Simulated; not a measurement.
# Angle-resolved view of monolayer Bi2Te2S

Aim: the bands that angle-resolved photoemission would see on monolayer Bi2Te2S, and the vacuum level.

Calculated with an electronic-structure code; DFT, PBEsol, plane-wave PAW, default files, scalar-relativistic, in the first sound run; inputs show where later runs differ.

### Step 1. The starting structure

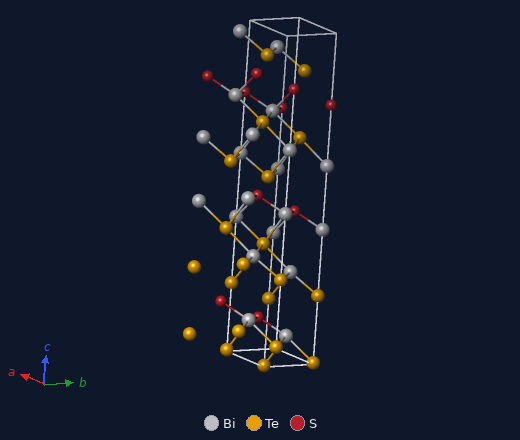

The starting structure, seen from a free direction (bismuth light grey, tellurium orange, sulfur red). 2×1×1 cells are drawn. This picture shows the conventional cell, with its axes. Bonds to atoms that aren't drawn are left out. Some periodic images of atoms are drawn too.

### Step 2. The crystal that the slab is cut from

The crystal itself, as given and without relaxation, is the reference for what the surface changes.

input.yaml

```yaml
crystal:
  lattice:
    - [2.1584051215, 1.2461557779, 10.0561645489]
    - [-2.1584051215, 1.2461557779, 10.0561645489]
    - [0.0, -2.4923115558, 10.0561645489]
  atoms:
    - { symbol: Bi, position: [0.406365, 0.406365, 0.406365] }
    - { symbol: Bi, position: [0.599054, 0.599054, 0.599054] }
    - { symbol: Te, position: [0.20698, 0.20698, 0.20698] }
    - { symbol: Te, position: [0.004634, 0.004634, 0.004634] }
    - { symbol: S, position: [0.782966, 0.782966, 0.782966] }
kpoints:
  mp_grid: { grid: [6, 6, 6] }
scf:
  occupations: { method: fermi_dirac, width: 0.02 }
  n_extra_bands: 4
hamiltonian:
  xc: pbesol
  pseudopotentials: { kind: paw }
output:
  forces: true
  stress: true
```

Started as:

```bash
$ dft run input.yaml --threads 4 --pin off --max-ram 8192MiB --backend cpu --events-out ev --progress --plain --runs-dir out
```

Numbers of over 12 decimals in the logs are rounded to 6 here.

Output:

```text
basis.fft_grid_basis auto: the FFT boxes are laid along the combinations [[1, 0, -1], [0, 1, -1], [0, 0, 1]] of the cell's own vectors, 4.317, 4.317 and 10.360 Å long. The dense box has 30×30×72 points. Along the cell's own vectors, as sized, it would have 72×72×72, 5.76 times as many. Of the 6 symmetry operations that the crystal satisfies within crystal.symmetry.tolerance (time reversal apart; of a slab, those that [...]
scf.n_extra_bands = 4 over 34 filled bands (N_el = 68.0): the run solves 38 bands
Engine: dft, x86_64-unknown-linux-gnu
Pseudopotentials: kind: paw
Pseudopotential: Bi, paw, valence charge 15, recommended cutoff 420 eV (normal), Bi.paw
Pseudopotential: Te, paw, valence charge 16, recommended cutoff 420 eV (normal), Te.paw
Pseudopotential: S, paw, valence charge 6, recommended cutoff 420 eV (normal), S.paw
Functional definition: PBEsol
  exchange = pbesol_x
  correlation = pbesol_c
Crystal: 5 atoms, lattice volume = 162.289 Å³
Basis set: ecut = 420 eV, 3165 PW (Γ), FFT grids on a1−a3, a2−a3, a3, exchange–correlation on 60×60×144 points (8 copies of the dense FFT grid, shifted against one another)
Bands: 38, of which v1, the nominal top of the filled ones, is band 34 counted from 1 (33 counted from 0)
Symmetry: 6 space group operations
Space group: R3m (ITA 160), of the structure as read, at distance tolerance 5.5e-5 Å
k-points: 32 of 216 (time reversal used)
Non-local potential: Bi, projectors of the file, l = 0: 2, l = 1: 2, l = 2: 2, l = 3: 2
Non-local potential: Te, projectors of the file, l = 0: 2, l = 1: 2, l = 2: 2, l = 3: 2
Non-local potential: S, projectors of the file, l = 0: 2, l = 1: 2, l = 2: 2
PAW form: soft (Blöchl's): semilocal exchange-correlation on the pseudo side does not see the compensation charge
PAW frozen core: Bi, regenerated for the run's functional, and the local potential with it (the file was generated under x = pbe(κ = 0.804, μ = 0.219515), c = pbe(β = 0.066725))
PAW frozen core: Te, regenerated for the run's functional, and the local potential with it (the file was generated under x = pbe(κ = 0.804, μ = 0.219515), c = pbe(β = 0.066725))
PAW frozen core: S, regenerated for the run's functional, and the local potential with it (the file was generated under x = pbe(κ = 0.804, μ = 0.219515), c = pbe(β = 0.066725))
PAW one-centre angular grid: Bi, 590 points (default); XC on 64 Gauss nodes
PAW one-centre angular grid: Te, 590 points (default); XC on 64 Gauss nodes
PAW one-centre angular grid: S, 110 points (default); XC on 64 Gauss nodes
Initial density: superposition of atomic densities (neutral atoms: chi_scale 0, normalization atom), corrected by the library's trained network
Initial wavefunctions: pseudopotential atomic-orbital guess
Functional: x = pbesol(κ = 0.804, μ = 0.123457), c = pbesol(β = 0.046)
SCF iter   1: F=—  HF=-39173.083545 eV  |F-HF|=—  |Δ(HF+E_count)|=         —  Δρ=2.85e-3  dr2=2.74e-2  ethr=1.77e-3  ⟨swp⟩=7.6  Hψ=5058  notcnv=0
preconditioner: auto → Resta (q_TF=auto, 2.360 Å⁻¹)  ε∞=5.4  [insulator: Δε(μ)=0.748 eV  Ē_g=7.369 eV  σ=0.020 eV  W_gap=1.00  n_scr=36 (ndim 8)  ℏωp=15.4 eV  f_vac=0.019  D(μ)=0.00/eV (n_scr^D=0)  ε∞_Penn≈5.4]
SCF iter   2: F=—  HF=-39173.074065 eV  |F-HF|=—  |Δ(HF+E_count)|=   9.48e-3  Δρ=1.25e-3  dr2=4.29e-3  ethr=4.04e-5  ⟨swp⟩=3.5  Hψ=2387  notcnv=0
SCF iter   3: F=—  HF=-39173.073319 eV  |F-HF|=—  |Δ(HF+E_count)|=   7.46e-4  Δρ=4.73e-4  dr2=8.09e-4  ethr=6.31e-6  ⟨swp⟩=2.6  Hψ=2205  notcnv=0
SCF iter   4: F=—  HF=-39173.073277 eV  |F-HF|=—  |Δ(HF+E_count)|=   4.13e-5  Δρ=2.02e-4  dr2=9.65e-5  ethr=1.19e-6  ⟨swp⟩=2.0  Hψ=1427  notcnv=0
SCF iter   5: F=—  HF=-39173.073321 eV  |F-HF|=—  |Δ(HF+E_count)|=   4.37e-5  Δρ=6.64e-5  dr2=1.37e-5  ethr=1.42e-7  ⟨swp⟩=2.0  Hψ=1533  notcnv=0
SCF iter   6: F=—  HF=-39173.073325 eV  |F-HF|=—  |Δ(HF+E_count)|=   4.02e-6  Δρ=2.32e-5  dr2=1.51e-6  ethr=2.01e-8  ⟨swp⟩=2.0  Hψ=1630  notcnv=0
SCF iter   7: F=—  HF=-39173.073326 eV  |F-HF|=—  |Δ(HF+E_count)|=   1.33e-6  Δρ=9.26e-6  dr2=2.58e-7  ethr=2.23e-9  ⟨swp⟩=2.0  Hψ=1673  notcnv=0
SCF iter   8: F=-39173.073327 eV  HF=-39173.073327 eV  |F-HF|=1.01e-8  |Δ(HF+E_count)|=   1.20e-7  Δρ=2.98e-6  dr2=3.39e-8  ethr=1.47e-10  ⟨swp⟩=5.0  Hψ=4924  notcnv=0
SCF 1 converged in 8 iterations: F = -39173.073327 eV  dr2 = 3.39e-8
  greatest PAW one-centre occupation: 0.998 electrons in one spin orbital (limit 2), on the Te atom at site 2 (counted from 0), in its partial waves of l = 2
SCF converged after 8 iterations
Free energy (F): -39173.073327 eV
Harris-Foulkes:  -39173.073327 eV  (|F-HF|=1.01e-8)
Internal energy: -39173.073327 eV  (E = F + TS)
E sigma→0 (E₀):  -39173.073327 eV
Fermi energy:    8.254047 eV
--- Per-component energies (eV) ---
  E_band       = -787.897566
  E_kinetic    = 1067.454150
  E_local      = -6276.336597  (includes V_loc(G=0)·N_el)
  E_nonlocal   = 540.101280
  E_hartree    = 2901.602828
  E_xc         = -642.530198
  E_vxc        = -582.478753  (∫ρ·V_xc dr)
  E_paw        = -30771.907214  (= ΣΔE_a)
  E_vpaw       = -1339.841503  (= ΣTr[D̂ρ^β])
  E_aug_tail   = -0.001301  (compensation charges beyond the density's cutoff)
  E_ewald      = -5992.447359
  E_core_change = 0.991084  (= ΣΔE_core)
  E_smearing   = -0.000000  (= −TS)
  E_closure    = -0.000000  (closes the sum)
  Σ components = -39173.073327   (vs F -39173.073327, Δ=0.00e0)
--- Forces (eV/Å), atoms counted from 1 ---
  atom   1  Bi     0.00000000    -0.00000000    -0.05181214
  atom   2  Bi     0.00000000    -0.00000000     0.00166023
  atom   3  Te     0.00000000    -0.00000000     0.15650212
  atom   4  Te     0.00000000     0.00000000    -0.00882674
  atom   5  S      0.00000000     0.00000000    -0.09754777
  max |Σ_I F_I| component: 2.43e-5 eV/Å
--- Stress (GPa, compression-positive) ---
       -2.240563       0.000000       0.000000
        0.000000      -2.240563       0.000000
        0.000000       0.000000      -2.181879
  P = ⅓ Tr σ = -2.2210 GPa (-22.210 kbar)
```

It took 1.5 s on 4 threads of AMD EPYC 9B45 (Zen 5), shared host; peak memory 0.58 GiB; 5.4 s of CPU time.

Numbers from this step:

- free energy: -39173.0733 eV
- Fermi energy: 8.254 eV
- gap by band count: 0.7702 eV
- symmetry operations: 6
- pressure: -2.221 GPa

The largest force, 0.16 eV/Å, shows that the atoms would still move at this level, mesh and basis. At -2.2 GPa the cell is away from the equilibrium volume of this level: left free, it would shrink.

### Step 3. Relaxing the atoms

System of this step: Bi2Te2S. The cell holds 5 atoms: 1 S, 2 Bi and 2 Te. Its edges and angles: a = 4.317 Å, b = 4.317 Å, c = 22.320 Å, α = 90.0°, β = 90.0°, γ = 120.0°. It derives from Bi2Te2S. How the cell was made: sheets cut from a layered crystal; 1 sheet. Regions: L1, 1 atom (1 S); L2, 1 atom (1 Bi); L3, 1 atom (1 Te); rest, 2 atoms (1 Bi and 1 Te). Vacuum lies along c.

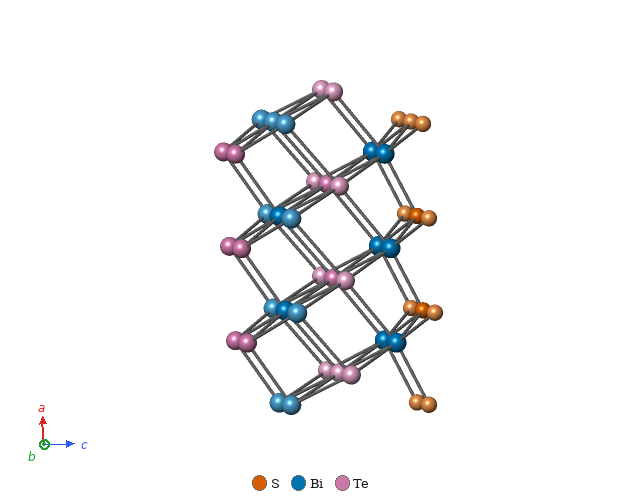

The cell of this step (sulfur orange, bismuth blue, tellurium pink). 2×1×1 cells are drawn. Some periodic images of atoms are drawn too.

The cut or typed positions aren't at rest, and spectra shift with geometry, so the relaxation comes first. A dipole correction cancels the field between unlike faces. A dispersion term is on.

input.yaml

```yaml
crystal:
  lattice:
    - [4.316810243, 0.0, 0.0]
    - [-2.158405121, 3.738467334, 0.0]
    - [0.0, 0.0, 22.3204654327]
  atoms:
    - { symbol: S, position: [0.333333333, 0.666666667, 0.663985501] }
    - { symbol: Bi, position: [0.0, 0.0, 0.605504627] }
    - { symbol: Te, position: [0.666666667, 0.333333333, 0.513057874] }
    - { symbol: Bi, position: [0.333333333, 0.666666667, 0.415408785] }
    - { symbol: Te, position: [0.0, 0.0, 0.336014499] }
kpoints:
  mp_grid: { grid: [6, 6, 1] }
scf:
  occupations: { method: fermi_dirac, width: 0.02 }
  n_extra_bands: 8
hamiltonian:
  xc: pbesol
  pseudopotentials: { kind: paw }
  dispersion: d3bj
output:
  forces: true
  write_potential: true
  volumetric_format: []
efield:
  axis: 3
  dipole_correction: true
relax:
  f_tol: 0.03
  max_steps: 45
```

Output:

```text
[...]
Crystal: 5 atoms, lattice volume = 360.213 Å³
Basis set: ecut = 420 eV, 6981 PW (Γ), exchange–correlation on 60×60×300 points (8 copies of the dense FFT grid, shifted against one another)
Bands: 42, of which v1, the nominal top of the filled ones, is band 34 counted from 1 (33 counted from 0)
Symmetry: 6 space group operations
[...]
k-points: 7 of 36 (time reversal used)
[...]
SCF iter   1: F=—  HF=-39174.388245 eV  |F-HF|=—  |Δ(HF+E_count)|=         —  Δρ=2.44e-3  dr2=8.57e-2  ethr=1.77e-3  p=-0.101 e·Å  D=-5.08e-2 V/Å  ΔV_dip=1.13 eV  dr2_dipole=2.85e-2  V_vac-E_F(+/−)=5.87/4.74 eV  ⟨swp⟩=10.9  Hψ=1528  notcnv=0  defer=1
efield: sawtooth ramp at fractional position 0.9500 (placed from the atoms, in the widest stretch of the axis that holds none; the zero of the levels goes with the place), width 0.1000; the density the first Hamiltonian is built on has a dipole p = -0.101 e·Å; the dipole correction subtracts the counter field D = -5.08e-2 V/Å, which shifts the + side's vacuum level by +1.13 eV against the − side's; the planar-averaged density in the ramp window peaks in size at 2.0e-5 e/Å³
[...]
SCF iter   2: F=—  HF=-39174.426236 eV  |F-HF|=—  |Δ(HF+E_count)|=   3.80e-2  Δρ=2.99e-3  dr2=6.79e-1  ethr=1.26e-4  p=-0.034 e·Å  D=-1.71e-2 V/Å  ΔV_dip=0.38 eV  dr2_dipole=3.91e-1  V_vac-E_F(+/−)=5.56/5.18 eV  ⟨swp⟩=3.9  Hψ=500  notcnv=0  defer=11
[...]
SCF iter   7: F=-39174.377731 eV  HF=-39174.377729 eV  |F-HF|=1.78e-6  |Δ(HF+E_count)|=   9.65e-6  Δρ=3.20e-5  dr2=3.88e-6  ethr=3.31e-8  p=-0.094 e·Å  D=-4.72e-2 V/Å  ΔV_dip=1.05 eV  dr2_dipole=5.18e-8  V_vac-E_F(+/−)=5.91/4.85 eV  ⟨swp⟩=12.9  Hψ=2841  notcnv=0
SCF 1 converged in 7 iterations: F = -39174.377731 eV  dr2 = 3.88e-6
[...]
relax step   1: F+E_penalty+E_count = -39174.37773080 eV  Δ(F+E_penalty+E_count) = +0.000e0 eV  max|allowed force component| = 4.399e-1 eV/Å  Δτ_max = 0.0000 Å  (7 SCF iters, dr2 threshold 2.25e-5 eV, accepted)
[...]
iter 1 solved again at ethr=2.20e-4 eV; its pass at ethr=3.10e-3 eV (dr2=1.50e-1 eV) is discarded
SCF iter   1: F=—  HF=-39174.474322 eV  |F-HF|=—  |Δ(HF+E_count)|=         —  Δρ=3.43e-3  dr2=1.52e-1  ethr=2.20e-4  p=-0.094 e·Å  D=-4.72e-2 V/Å  ΔV_dip=1.05 eV  dr2_dipole=5.96e-2  V_vac-E_F(+/−)=5.93/4.88 eV  ⟨swp⟩=1.6  Hψ=1207  notcnv=0  defer=12
efield: sawtooth ramp at fractional position 0.9500 (handed on by an earlier solve), width 0.1000; the density the first Hamiltonian is built on has a dipole p = -0.094 e·Å; the dipole correction subtracts the counter field D = -4.72e-2 V/Å, which shifts the + side's vacuum level by +1.05 eV against the − side's; the planar-averaged density in the ramp window peaks in size at 1.4e-6 e/Å³
[...]
SCF iter   2: F=—  HF=-39174.557323 eV  |F-HF|=—  |Δ(HF+E_count)|=   8.30e-2  Δρ=4.53e-3  dr2=1.43e0  ethr=2.20e-4  p=0.009 e·Å  D=4.64e-3 V/Å  ΔV_dip=-0.10 eV  dr2_dipole=7.20e-1  V_vac-E_F(+/−)=5.32/5.42 eV  ⟨swp⟩=4.0  Hψ=436  notcnv=0  defer=12  recentre
[...]
SCF iter   7: F=-39174.457038 eV  HF=-39174.457040 eV  |F-HF|=2.19e-6  |Δ(HF+E_count)|=   3.01e-6  Δρ=4.81e-5  dr2=9.80e-6  ethr=1.78e-8  p=-0.063 e·Å  D=-3.17e-2 V/Å  ΔV_dip=0.71 eV  dr2_dipole=1.43e-6  V_vac-E_F(+/−)=5.73/5.02 eV  ⟨swp⟩=11.3  Hψ=2736  notcnv=0
SCF 2 converged in 7 iterations: F = -39174.457038 eV  dr2 = 9.80e-6
relax step   2: F+E_penalty+E_count = -39174.45703775 eV  Δ(F+E_penalty+E_count) = -7.931e-2 eV  max|allowed force component| = 1.725e-1 eV/Å  Δτ_max = 0.1960 Å  (7 SCF iters, dr2 threshold 1.21e-5 eV, accepted)
SCF iter   1: F=—  HF=-39174.462045 eV  |F-HF|=—  |Δ(HF+E_count)|=         —  Δρ=4.75e-4  dr2=6.70e-3  ethr=3.53e-5  p=-0.063 e·Å  D=-3.17e-2 V/Å  ΔV_dip=0.71 eV  dr2_dipole=2.92e-3  V_vac-E_F(+/−)=5.74/5.03 eV  ⟨swp⟩=4.4  Hψ=630  notcnv=0  defer=13
[...]
SCF iter   6: F=-39174.461120 eV  HF=-39174.461120 eV  |F-HF|=1.23e-7  |Δ(HF+E_count)|=   1.41e-7  Δρ=1.30e-5  dr2=5.28e-7  ethr=2.73e-9  p=-0.070 e·Å  D=-3.53e-2 V/Å  ΔV_dip=0.79 eV  dr2_dipole=1.36e-9  V_vac-E_F(+/−)=5.80/5.01 eV  ⟨swp⟩=12.0  Hψ=2455  notcnv=0
SCF 3 converged in 6 iterations: F = -39174.461120 eV  dr2 = 5.28e-7
relax step   3: F+E_penalty+E_count = -39174.46112023 eV  Δ(F+E_penalty+E_count) = -4.082e-3 eV  max|allowed force component| = 7.488e-3 eV/Å  Δτ_max = 0.0257 Å  (6 SCF iters, dr2 threshold 1.86e-6 eV, accepted)
[...]
SCF iter   5: F=-39174.461120 eV  HF=-39174.461120 eV  |F-HF|=2.88e-8  |Δ(HF+E_count)|=   2.33e-8  Δρ=1.04e-6  dr2=2.58e-8  ethr=1.47e-10  p=-0.070 e·Å  D=-3.53e-2 V/Å  ΔV_dip=0.79 eV  dr2_dipole=8.48e-9  V_vac-E_F(+/−)=5.80/5.01 eV  ⟨swp⟩=8.9  Hψ=1968  notcnv=0
SCF 4 converged in 5 iterations: F = -39174.461120 eV  dr2 = 2.58e-8
relax step   4: F+E_penalty+E_count = -39174.46112030 eV  Δ(F+E_penalty+E_count) = -6.985e-8 eV  max|allowed force component| = 7.439e-3 eV/Å  Δτ_max = 0.0000 Å  (5 SCF iters, accepted)
NSCF: frozen V_eff on 7 k-points
the band table was solved once a step of the walk had ended and its energy, with any forces and stress, was formed, with the checks that follow a solve (1713 applications of the Hamiltonian). They found nothing against the state; the energy, forces and stress were not computed again (output.eigenvalues in the input reference)
WARN: The output density's exchange-correlation potential varies sharply where the density is thin. Do not read a vacuum level from v_tot or v_xc, or from such a field of the output density. On a cell that repeats whose density bears no net charge and no dipole along the vacuum's axis use v_es (v_loc + v_h of the components); under efield.dipole_correction with no amplitude use v_es + v_field, which holds any externa [...]
SCF converged after 5 iterations
Free energy (F): -39174.461120 eV
[...]
Internal energy: -39174.461120 eV  (E = F + TS)
E sigma→0 (E₀):  -39174.461120 eV
Fermi energy:    0.666172 eV
Dipole field:    D = -0.035203 V/Å  (p = -0.070077 e·Å, saw-weighted, corrected)
Work function:   Φ+ = 5.7975 eV   Φ− = 5.0117 eV
Levels:          The Fermi level and band energies are counted from a zero that moves with the ramp; work functions are not
[...]
--- Forces (eV/Å), atoms counted from 1 ---
  atom   1  S      0.00000000    -0.00000000    -0.00349503
  atom   2  Bi     0.00000000     0.00000000    -0.00077744
  atom   3  Te     0.00000000    -0.00000000    -0.00743795
  atom   4  Bi     0.00000000    -0.00000000     0.00631074
  atom   5  Te    -0.00000000     0.00000000     0.00540711
  max |Σ_I F_I| component: 7.43e-6 eV/Å
--- Band table (eV; the first three rows and the last of 7) ---
  k-point 0: bands = [... 30 lower, -0.6421, -0.2799, -0.1443, -0.1443, 1.2027, 1.9185, 1.9185, 2.6586, ... 4 higher]
  k-point 1: bands = [... 30 lower, -0.7410, -0.3489, -0.1096, 0.0839, 1.5120, 2.3099, 2.3920, 2.9729, ... 4 higher]
  k-point 2: bands = [... 30 lower, -1.2097, -0.6040, -0.2645, -0.1959, 1.7123, 2.7182, 2.8913, 3.6078, ... 4 higher]
  k-point 6: bands = [... 30 lower, -1.9515, -0.8423, -0.1173, -0.0369, 2.6632, 2.8293, 2.9687, 4.7677, ... 4 higher]
--- Relaxed structure (4 steps of the walk, 4 accepted, 0 SCFs on fresh bases) ---
  F+E_penalty+E_count = -39174.46112030 eV   max|allowed force component| = 7.439e-3 eV/Å
  atoms:
    - { symbol: S, position: [0.333333, 0.666667, 0.656277] }
    - { symbol: Bi, position: [7.401486829111084e-18, -7.401486829111081e-18, 0.602096] }
    - { symbol: Te, position: [0.666667, 0.333333, 0.511348] }
    - { symbol: Bi, position: [0.333333, 0.666667, 0.420955] }
    - { symbol: Te, position: [7.401486829111084e-18, -7.401486829111081e-18, 0.343297] }
```

The job ended after 3.4 s (4 threads; peak memory 0.76 GiB).

The steps of the relaxation:

| step | energy less that of the first step (eV) | largest force component (eV/Å) |
| --- | --- | --- |
| 1 | 0.0000 | 0.4399 |
| 2 | -0.0793 | 0.1725 |
| 3 | -0.0834 | 0.0075 |
| 4 | -0.0834 | 0.0074 |

Forces are held to the 6 operations that the run works with; a distortion that breaks them can't arise in this run.

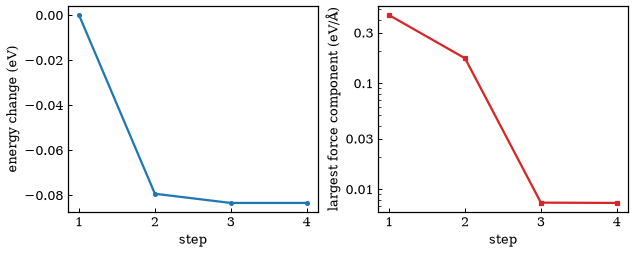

Energy and largest force along the relaxation.

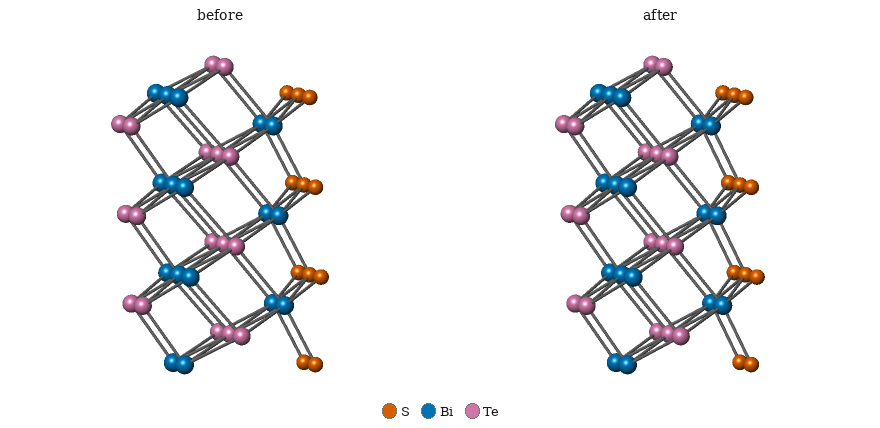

Before and after, at one scale.

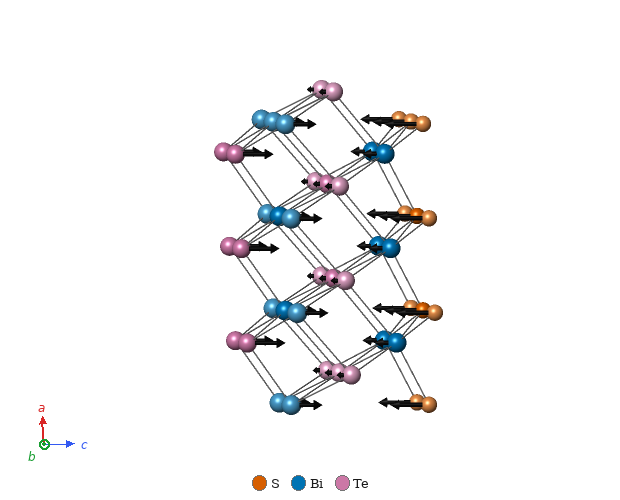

Displacements in the relaxation, exaggerated; the longest in the cell stands for 0.17 Å. 2×1×1 cells are drawn. Some periodic images of atoms are drawn too.

The atoms that moved most (Å):

```csv
atom,dx,dy,dz,length
S1,0.000,0.000,-0.172,0.172
Te5,0.000,0.000,0.163,0.163
Bi4,0.000,0.000,0.124,0.124
Bi2,0.000,0.000,-0.076,0.076
Te3,0.000,0.000,-0.038,0.038
```

Final coordinates:

```xyz
5
Lattice="4.3168 0.0000 0.0000 -2.1584 3.7385 0.0000 0.0000 0.0000 22.3205" Properties=species:S:1:pos:R:3
S     0.0000    2.4923   14.6484
Bi    0.0000    0.0000   13.4391
Te    2.1584    1.2462   11.4135
Bi    0.0000    2.4923    9.3959
Te    0.0000    0.0000    7.6625
```

Numbers from this step:

* free energy: -39174.4611 eV
* Fermi energy: 0.6662 eV
* gap on the k-mesh: 1.119 eV
* ionisation potential, upper face: 6.381 eV
* upper vacuum level less the lowest empty level (Kohn–Sham affinity): 5.262 eV
* ionisation potential, lower face: 5.593 eV

The relaxation ends 17 meV an atom lower, with a largest force component of 0.0074 eV/Å.

(Continued in part 2 of 4.)

[Logs are printed without paths, hosts, clocks, repeated set-up lines and the standing remarks that a program may print on its own settings, such as how far it seeks lower states.]

[Hosts, paths, dates, database ids (printed as entryN), source tags and the programs' standing remarks are cut or masked in the printed files.]

[Maps of the electrostatic potential energy from the program leave out the sawtooth potential of an applied field or a dipole correction, so their vacuum need not be flat; work functions include it.]
